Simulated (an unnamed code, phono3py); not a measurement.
# CsBr (Pm-3m): solver, mesh and scattering choices in phono3py

Wanted: the sensitivity of κ of CsBr to the choices of the transport step.

Program: phono3py 4.10.0. Level of theory: DFT LDA, scalar-relativistic, plane waves, PAW; phono3py on the unnamed code's force constants. Results are calculated unless marked as measured.

The database entry behind the starting cell differs from later determinations by our own check (0.1 to 0.3 % short, probably kX units), so it need not match the best structure at ambient conditions.

### Step 1. Starting point

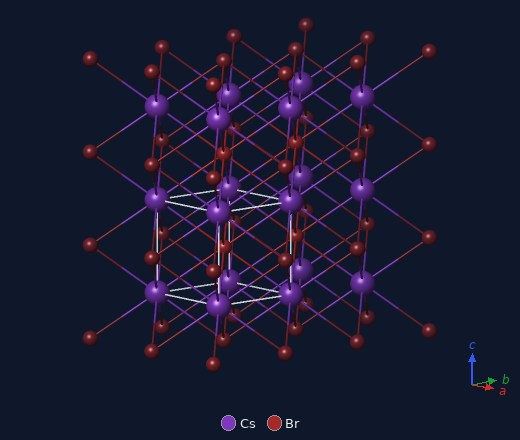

The starting structure, seen from a free direction (caesium purple, bromine red). 1×2×2 cells are drawn. Some periodic images of atoms are drawn too.

### Step 2. Relaxation-time solution

The base run: each mode relaxes on its own with natural isotopes, and rates are split into normal and umklapp parts.

phono3py.yaml

```yaml
phono3py:
  version: "4.10.0"
  frequency_unit_conversion_factor: 15.633302
  symmetry_tolerance: 1.00000e-05

physical_unit:
  atomic_mass: "AMU"
  length: "angstrom"

space_group:
  type: "Pm-3m"
  number: 221
  Hall_symbol: "-P 4 2 3"

primitive_matrix:
- [  1.000000000000000,  0.000000000000000,  0.000000000000000 ]
- [  0.000000000000000,  1.000000000000000,  0.000000000000000 ]
- [  0.000000000000000,  0.000000000000000,  1.000000000000000 ]

supercell_matrix:
- [   3,   0,   0 ]
- [   0,   3,   0 ]
- [   0,   0,   3 ]

# [primitive_cell block left out]
unit_cell:
  lattice:
  - [     4.139019769900000,     0.000000000000000,     0.000000000000000 ] # a
  - [     0.000000000000000,     4.139019769900000,     0.000000000000000 ] # b
  - [     0.000000000000000,     0.000000000000000,     4.139019769900000 ] # c
  points:
  - symbol: Cs # 1
    coordinates: [  0.000000000000000,  0.000000000000000,  0.000000000000000 ]
    mass: 132.905452
    reduced_to: 1
  - symbol: Br # 2
    coordinates: [  0.500000000000000,  0.500000000000000,  0.500000000000000 ]
    mass: 79.904000
    reduced_to: 2

# [supercell block left out]
phonon_supercell_matrix:
- [   6,   0,   0 ]
- [   0,   6,   0 ]
- [   0,   0,   6 ]

# [phonon_primitive_cell block left out]
# [phonon_supercell block left out]
nac:
  born_effective_charge:
  - # 1 (Cs)
    - [  1.331131348689770,  0.000000000000000,  0.000000000000000 ]
    - [  0.000000000000000,  1.331131348689770,  0.000000000000000 ]
    - [  0.000000000000000,  0.000000000000000,  1.331131348689770 ]
  - # 2 (Br)
    - [ -1.331131348689770,  0.000000000000000,  0.000000000000000 ]
    - [  0.000000000000000, -1.331131348689770,  0.000000000000000 ]
    - [  0.000000000000000,  0.000000000000000, -1.331131348689770 ]
  dielectric_constant:
    - [  3.380489665625677,  0.000000000000000,  0.000000000000000 ]
    - [  0.000000000000000,  3.380489665625677,  0.000000000000000 ]
    - [  0.000000000000000,  0.000000000000000,  3.380489665625676 ]
  unit_conversion_factor: 14.399645
```

Command:

```console
$ phono3py phono3py.yaml --mesh 15 15 15 --br --isotope --nu --ts 100 150 200 300 400 500
```

Output:

```text
Rust backend (phonors) using rayon (8 threads).
Running in phono3py.load mode.
Spglib version 2.8.0
----------------------------- General settings -----------------------------
Run mode: conductivity-RTA
HDF5 data compression filter: gzip
Crystal structure was read from "phono3py.yaml".
Supercell (dim): [3 3 3]
Phonon supercell (dim-fc2): [6 6 6]
Primitive matrix:
  [1. 0. 0.]
  [0. 1. 0.]
  [0. 0. 1.]
Spacegroup: Pm-3m (221)
Use -v option to watch primitive cell, unit cell, and supercell structures.
NAC parameters were read from "phono3py.yaml".
fc3 was read from "fc3.hdf5".
fc2 was read from "fc2.hdf5".
----------------------------- Force constants ------------------------------
Max drift of fc3: 0.00000000 (yzz) 0.00000000 (yzz) 0.00000000 (yzz)
Max drift of fc2: 0.00000000 (yy) 0.00000000 (yy)
--------------------------- Calculation settings ---------------------------
Non-analytical term correction (NAC): True
NAC unit conversion factor:  14.39964
BZ integration: Tetrahedron-method
Temperature:  100.0  150.0  200.0  300.0  400.0 ... 500.0
Cutoff frequency: 0.01
Mesh sampling: [ 15 15 15 ]
Generating grid system ... [ 15 15 15 ]
fc3-r2q-transformation over three atoms: True
--------------------------- Phonon calculations ----------------------------
Use NAC by Gonze et al. (no real space sum in current implementation)
  PRB 50, 13035(R) (1994), PRB 55, 10355 (1997)
  G-cutoff distance: 1.00, Number of G-points: 305, Lambda: 0.19
Running harmonic phonon calculations...
-------------------- Lattice thermal conductivity (RTA) --------------------
Running heat capacity calculations...
Running velocity calculations...
Running isotope scattering calculations with tetrahedron method...
======================= Grid point 0 (1/120) =======================
q-point: ( 0.00  0.00  0.00)
Boundary mean free path (millimeter): 1000.000
Mass variance parameters: 0.00e+00 1.56e-04
Number of triplets: 120
Frequency     group velocity (x, y, z)     |gv|
  -0.000   (   0.000    0.000    0.000)    0.000
   0.000   (   0.000    0.000    0.000)    0.000
   0.000   (   0.000    0.000    0.000)    0.000
   2.450   (   0.000    0.000    0.000)    0.000
   2.450   (   0.000    0.000    0.000)    0.000
   2.450   (   0.000    0.000    0.000)    0.000
======================= Grid point 1 (2/120) =======================
q-point: ( 0.07  0.00  0.00)
Boundary mean free path (millimeter): 1000.000
Mass variance parameters: 0.00e+00 1.56e-04
Number of triplets: 288
Frequency     group velocity (x, y, z)     |gv|
   0.254   (  15.674    0.000    0.000)   15.674
   0.254   (  15.674    0.000    0.000)   15.674
   0.435   (  26.740    0.000    0.000)   26.740
   2.439   (  -1.275    0.000    0.000)    1.275
   2.439   (  -1.275    0.000    0.000)    1.275
   3.531   (  -1.504    0.000    0.000)    1.504
[117 grid points left out]
======================= Grid point 1687 (120/120) =======================
q-point: ( 0.47  0.47  0.47)
Boundary mean free path (millimeter): 1000.000
Mass variance parameters: 0.00e+00 1.56e-04
Number of triplets: 344
Frequency     group velocity (x, y, z)     |gv|
   1.854   (   1.868    1.868    1.868)    3.235
   1.868   (   0.765    0.765    0.765)    1.325
   1.868   (   0.765    0.765    0.765)    1.325
   2.602   (   0.147    0.147    0.147)    0.254
   2.602   (   0.147    0.147    0.147)    0.254
   2.609   (  -0.386   -0.386   -0.386)    0.668
=================== End of collection of collisions ===================
----------- Thermal conductivity (W/m-k) with tetrahedron method -----------
#  T(K)        xx         yy         zz         yz         xz         xy
  100.0       5.500      5.500      5.500      0.000     -0.000      0.000
  150.0       3.646      3.646      3.646      0.000     -0.000      0.000
  200.0       2.730      2.730      2.730      0.000     -0.000      0.000
  300.0       1.819      1.819      1.819      0.000     -0.000      0.000
  400.0       1.365      1.365      1.365      0.000     -0.000      0.000
  500.0       1.092      1.092      1.092      0.000     -0.000      0.000

Thermal conductivity related properties were written into
"kappa-m151515.hdf5".
Summary of calculation was written in "phono3py.yaml".
```

The job ended after 17 s (8 threads of Intel Xeon at 2.70GHz, shared host; peak memory 0.25 GiB).

Numbers from this step:

```
κ at 300 K                                       : 1.819 W/m/K
κ xx, yy, zz at 300 K                            : 1.819, 1.819, 1.819 W/m/K
normal share of three-phonon scattering at 300 K : 0.538
```

W/m/K. Kappa, by row:

```csv
T (K),xx,yy,zz,yz,xz,xy
100,5.5,5.5,5.5,0,0,0
150,3.646,3.646,3.646,0,0,0
200,2.73,2.73,2.73,0,0,0
300,1.819,1.819,1.819,0,0,0
400,1.365,1.365,1.365,0,0,0
500,1.092,1.092,1.092,0,0,0
```

Lattice thermal conductivity, xx against temperature:

```csv
temperature (K),"lattice thermal conductivity, xx (W/m/K)"
100,5.5
150,3.65
200,2.73
300,1.82
400,1.36
500,1.09
```

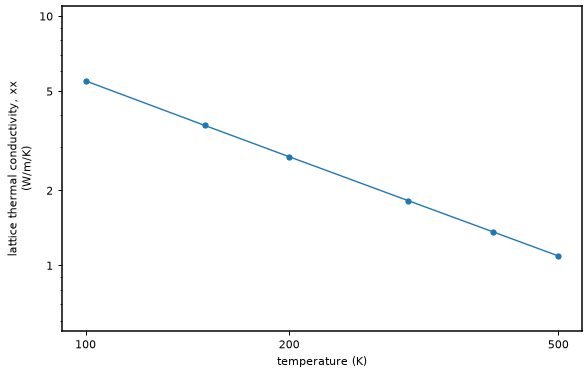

Lattice thermal conductivity, xx, plotted against temperature.

Mean scattering rate at 300 K against frequency:

```csv
frequency (THz),normal (1/ps),umklapp (1/ps)
0.07,-,-
0.22,0.0361,0.00163
0.37,0.0281,0.00439
0.52,0.106,0.0204
0.66,0.131,0.0495
0.81,0.171,0.0837
0.96,0.16,0.0929
1.10,0.165,0.15
1.25,0.22,0.318
1.40,0.16,0.272
1.55,0.0815,0.141
1.69,0.054,0.0648
1.84,0.0746,0.0244
1.99,0.157,0.0681
2.14,0.189,0.0908
2.28,0.18,0.0621
2.43,0.205,0.117
2.58,0.325,0.415
2.72,0.322,0.552
2.87,0.396,0.532
3.02,0.486,0.381
3.17,0.608,0.291
3.31,1.01,0.395
3.46,2.26,0.53
```

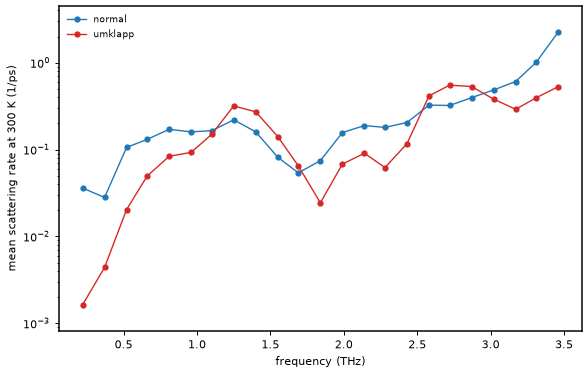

Mean scattering rate at 300 K, plotted against frequency.

The base value at 300 K is 1.82 W/(m K).

The lattice thermal conductivity, xx is 1.82 W/m/K at 300 K, going as T^-1.0 above 200 K.

### Step 3. Two programs, one set of constants

This step: DFT LDA, scalar-relativistic, plane waves, PAW (unnamed code).

The unnamed code's figure includes its coherence part. Comparison, by row:

```csv
T (K),unnamed-code RTA (W/m/K),phono3py RTA (W/m/K),difference (%)
100,5.559,5.5,-1.06
150,3.697,3.646,-1.38
200,2.779,2.73,-1.76
300,1.866,1.819,-2.52
400,1.412,1.365,-3.33
500,1.14,1.092,-4.21
```

### Step 4. Without isotopes, third order supercell 3×3×3, supercell 6×6×6

Leaving out the isotope term shows how much the natural mass disorder scatters.

This step: DFT LDA, scalar-relativistic, plane waves, PAW; phono3py on the unnamed code's force constants (phono3py 4.10.0).

phono3py.yaml is that of step 2.

Command:

```console
$ phono3py phono3py.yaml --mesh 15 15 15 --br --ts 100 150 200 300 400 500
```

Output:

```text
[banner, memory and clock lines left out]
Rust backend (phonors) using rayon (8 threads).
Running in phono3py.load mode.
Spglib version 2.8.0
----------------------------- General settings -----------------------------
Run mode: conductivity-RTA
HDF5 data compression filter: gzip
Crystal structure was read from "phono3py.yaml".
Supercell (dim): [3 3 3]
Phonon supercell (dim-fc2): [6 6 6]
Primitive matrix:
  [1. 0. 0.]
  [0. 1. 0.]
  [0. 0. 1.]
Spacegroup: Pm-3m (221)
Use -v option to watch primitive cell, unit cell, and supercell structures.
NAC parameters were read from "phono3py.yaml".
fc3 was read from "fc3.hdf5".
fc2 was read from "fc2.hdf5".
----------------------------- Force constants ------------------------------
Max drift of fc3: 0.00000000 (yzz) 0.00000000 (yzz) 0.00000000 (yzz)
Max drift of fc2: 0.00000000 (yy) 0.00000000 (yy)
--------------------------- Calculation settings ---------------------------
Non-analytical term correction (NAC): True
NAC unit conversion factor:  14.39964
BZ integration: Tetrahedron-method
Temperature:  100.0  150.0  200.0  300.0  400.0 ... 500.0
Cutoff frequency: 0.01
Mesh sampling: [ 15 15 15 ]
Generating grid system ... [ 15 15 15 ]
fc3-r2q-transformation over three atoms: True
--------------------------- Phonon calculations ----------------------------
  PRB 50, 13035(R) (1994), PRB 55, 10355 (1997)
  G-cutoff distance: 1.00, Number of G-points: 305, Lambda: 0.19
Running harmonic phonon calculations...
-------------------- Lattice thermal conductivity (RTA) --------------------
Running heat capacity calculations...
Running velocity calculations...
======================= Grid point 0 (1/120) =======================
q-point: ( 0.00  0.00  0.00)
Boundary mean free path (millimeter): 1000.000
Number of triplets: 120
Frequency     group velocity (x, y, z)     |gv|
  -0.000   (   0.000    0.000    0.000)    0.000
   0.000   (   0.000    0.000    0.000)    0.000
   0.000   (   0.000    0.000    0.000)    0.000
   2.450   (   0.000    0.000    0.000)    0.000
   2.450   (   0.000    0.000    0.000)    0.000
   2.450   (   0.000    0.000    0.000)    0.000
======================= Grid point 1 (2/120) =======================
q-point: ( 0.07  0.00  0.00)
Boundary mean free path (millimeter): 1000.000
Number of triplets: 288
Frequency     group velocity (x, y, z)     |gv|
   0.254   (  15.674    0.000    0.000)   15.674
   0.254   (  15.674    0.000    0.000)   15.674
   0.435   (  26.740    0.000    0.000)   26.740
   2.439   (  -1.275    0.000    0.000)    1.275
   2.439   (  -1.275    0.000    0.000)    1.275
   3.531   (  -1.504    0.000    0.000)    1.504
[117 grid points left out]
======================= Grid point 1687 (120/120) =======================
q-point: ( 0.47  0.47  0.47)
Boundary mean free path (millimeter): 1000.000
Number of triplets: 344
Frequency     group velocity (x, y, z)     |gv|
   1.854   (   1.868    1.868    1.868)    3.235
   1.868   (   0.765    0.765    0.765)    1.325
   1.868   (   0.765    0.765    0.765)    1.325
   2.602   (   0.147    0.147    0.147)    0.254
   2.602   (   0.147    0.147    0.147)    0.254
   2.609   (  -0.386   -0.386   -0.386)    0.668
=================== End of collection of collisions ===================
----------- Thermal conductivity (W/m-k) with tetrahedron method -----------
#  T(K)        xx         yy         zz         yz         xz         xy
  100.0       5.542      5.542      5.542      0.000     -0.000      0.000
  150.0       3.665      3.665      3.665      0.000     -0.000      0.000
  200.0       2.741      2.741      2.741      0.000     -0.000      0.000
  300.0       1.824      1.824      1.824      0.000     -0.000      0.000
  400.0       1.367      1.367      1.367      0.000     -0.000      0.000
  500.0       1.094      1.094      1.094      0.000     -0.000      0.000

Thermal conductivity related properties were written into
"kappa-m151515.hdf5".
Summary of calculation was written in "phono3py.yaml".
```

It took 14 s on 8 threads; peak memory 0.25 GiB; 70 s of CPU time.

Numbers from this step:

* κ at 300 K: 1.824 W/m/K
* κ xx, yy, zz at 300 K: 1.824, 1.824, 1.824 W/m/K

W/m/K. Kappa, by row:

```csv
T (K),xx,yy,zz,yz,xz,xy
100,5.542,5.542,5.542,0,0,0
150,3.665,3.665,3.665,0,0,0
200,2.741,2.741,2.741,0,0,0
300,1.824,1.824,1.824,0,0,0
400,1.367,1.367,1.367,0,0,0
500,1.094,1.094,1.094,0,0,0
```

κ at 300 K goes from 1.82 in the base run to 1.82 W/(m K).

### Step 5. Another q-mesh, third order supercell 3×3×3, supercell 6×6×6

The q-mesh of the transport sums changes, with the same scattering terms.

phono3py.yaml is that of step 4.

Command:

```console
$ phono3py phono3py.yaml --mesh 3 3 3 --br --isotope --ts 100 300
```

Output:

```text
[banner, memory and clock lines left out]
Rust backend (phonors) using rayon (8 threads).
Running in phono3py.load mode.
Spglib version 2.8.0
----------------------------- General settings -----------------------------
Run mode: conductivity-RTA
HDF5 data compression filter: gzip
Crystal structure was read from "phono3py.yaml".
Supercell (dim): [3 3 3]
Phonon supercell (dim-fc2): [6 6 6]
Primitive matrix:
  [1. 0. 0.]
  [0. 1. 0.]
  [0. 0. 1.]
Spacegroup: Pm-3m (221)
Use -v option to watch primitive cell, unit cell, and supercell structures.
NAC parameters were read from "phono3py.yaml".
fc3 was read from "fc3.hdf5".
fc2 was read from "fc2.hdf5".
----------------------------- Force constants ------------------------------
Max drift of fc3: 0.00000000 (yzz) 0.00000000 (yzz) 0.00000000 (yzz)
Max drift of fc2: 0.00000000 (yy) 0.00000000 (yy)
--------------------------- Calculation settings ---------------------------
Non-analytical term correction (NAC): True
NAC unit conversion factor:  14.39964
BZ integration: Tetrahedron-method
Temperature:  100.0  300.0
Cutoff frequency: 0.01
Mesh sampling: [ 3 3 3 ]
Generating grid system ... [ 3 3 3 ]
fc3-r2q-transformation over three atoms: True
--------------------------- Phonon calculations ----------------------------
  PRB 50, 13035(R) (1994), PRB 55, 10355 (1997)
  G-cutoff distance: 1.00, Number of G-points: 305, Lambda: 0.19
Running harmonic phonon calculations...
-------------------- Lattice thermal conductivity (RTA) --------------------
Running heat capacity calculations...
Running velocity calculations...
Running isotope scattering calculations with tetrahedron method...
======================= Grid point 0 (1/4) =======================
q-point: ( 0.00  0.00  0.00)
Boundary mean free path (millimeter): 1000.000
Mass variance parameters: 0.00e+00 1.56e-04
Number of triplets: 4
Frequency     group velocity (x, y, z)     |gv|
  -0.000   (   0.000    0.000    0.000)    0.000
   0.000   (   0.000    0.000    0.000)    0.000
   0.000   (   0.000    0.000    0.000)    0.000
   2.450   (   0.000    0.000    0.000)    0.000
   2.450   (   0.000    0.000    0.000)    0.000
   2.450   (   0.000    0.000    0.000)    0.000
======================= Grid point 1 (2/4) =======================
q-point: ( 0.33  0.00  0.00)
Boundary mean free path (millimeter): 1000.000
Mass variance parameters: 0.00e+00 1.56e-04
Number of triplets: 6
Frequency     group velocity (x, y, z)     |gv|
   1.147   (  10.806    0.000    0.000)   10.806
   1.147   (  10.806    0.000    0.000)   10.806
   1.948   (  18.710    0.000    0.000)   18.710
   2.220   (  -4.777    0.000    0.000)    4.777
   2.220   (  -4.777    0.000    0.000)    4.777
   3.234   (  -7.577    0.000    0.000)    7.577
======================= Grid point 4 (3/4) =======================
q-point: ( 0.33  0.33  0.00)
Boundary mean free path (millimeter): 1000.000
Mass variance parameters: 0.00e+00 1.56e-04
Number of triplets: 8
Frequency     group velocity (x, y, z)     |gv|
   1.258   (   2.201    2.201    0.000)    3.113
   1.316   (   4.068    4.068    0.000)    5.753
   2.030   (  -6.060   -6.060    0.000)    8.570
   2.044   (  -3.124   -3.124    0.000)    4.418
   2.672   (   0.575    0.575    0.000)    0.814
   2.718   (   1.754    1.754    0.000)    2.481
======================= Grid point 13 (4/4) =======================
q-point: ( 0.33  0.33  0.33)
Boundary mean free path (millimeter): 1000.000
Mass variance parameters: 0.00e+00 1.56e-04
Number of triplets: 6
Frequency     group velocity (x, y, z)     |gv|
   1.651   (   3.695    3.695    3.695)    6.400
   1.651   (   3.695    3.695    3.695)    6.400
   1.763   (  -2.843   -2.843   -2.843)    4.925
   2.565   (   0.566    0.566    0.566)    0.981
   2.565   (   0.566    0.566    0.566)    0.981
   2.577   (   1.209    1.209    1.209)    2.095
=================== End of collection of collisions ===================
----------- Thermal conductivity (W/m-k) with tetrahedron method -----------
#  T(K)        xx         yy         zz         yz         xz         xy
  100.0       4.495      4.495      4.495      0.000     -0.000      0.000
  300.0       1.588      1.588      1.588      0.000     -0.000      0.000

Thermal conductivity related properties were written into
"kappa-m333.hdf5".
Summary of calculation was written in "phono3py.yaml".
```

It took 4.3 s on 8 threads; peak memory 0.25 GiB; 4.3 s of CPU time.

This step gave:

```
κ at 300 K            : 1.588 W/m/K
κ xx, yy, zz at 300 K : 1.588, 1.588, 1.588 W/m/K
```

W/m/K. Kappa, by row:

```csv
T (K),xx,yy,zz,yz,xz,xy
100,4.495,4.495,4.495,0,0,0
300,1.588,1.588,1.588,0,0,0
```

κ at 300 K goes from 1.82 in the base run to 1.59 W/(m K).

### Step 6. Another q-mesh, third order supercell 3×3×3, supercell 6×6×6 (run 2)

The q-mesh of the transport sums changes, with the same scattering terms.

phono3py.yaml is that of step 5.

Command:

```console
$ phono3py phono3py.yaml --mesh 5 5 5 --br --isotope --ts 100 300
```

Output:

```text
[banner, memory and clock lines left out]
Rust backend (phonors) using rayon (8 threads).
Running in phono3py.load mode.
Spglib version 2.8.0
----------------------------- General settings -----------------------------
Run mode: conductivity-RTA
HDF5 data compression filter: gzip
Crystal structure was read from "phono3py.yaml".
Supercell (dim): [3 3 3]
Phonon supercell (dim-fc2): [6 6 6]
Primitive matrix:
  [1. 0. 0.]
  [0. 1. 0.]
  [0. 0. 1.]
Spacegroup: Pm-3m (221)
Use -v option to watch primitive cell, unit cell, and supercell structures.
[...]
Number of triplets: 19
Frequency     group velocity (x, y, z)     |gv|
[...]
2.588   (   0.391    0.391    0.391)    0.678
   2.618   (   0.293    0.293    0.293)    0.507
=================== End of collection of collisions ===================
----------- Thermal conductivity (W/m-k) with tetrahedron method -----------
#  T(K)        xx         yy         zz         yz         xz         xy
  100.0       4.484      4.484      4.484     -0.000     -0.000      0.000
  300.0       1.509      1.509      1.509     -0.000     -0.000      0.000

Thermal conductivity related properties were written into
"kappa-m555.hdf5".
Summary of calculation was written in "phono3py.yaml".
```

Elapsed: 6.9 s, on 8 threads; peak memory 0.25 GiB; 7.1 s of CPU time.

W/m/K. Kappa, by row:

```csv
T (K),xx,yy,zz,yz,xz,xy
100,4.484,4.484,4.484,0,0,0
300,1.509,1.509,1.509,0,0,0
```

This mesh is too coarse for the transport sums: κ at 300 K comes out at 1.51 against 1.82 W/(m K) in the base run.

(Part 1 of 5 ends here.)

[Logs are printed without paths, hosts, clocks, repeated set-up lines and the standing remarks that a program may print on its own settings, such as how far it seeks lower states.]

[Hosts, paths, dates, database ids (printed as entryN), source tags and the programs' standing remarks are cut or masked in the printed files.]

[A step with changed settings may run another functional than the one named; its input shows which.]
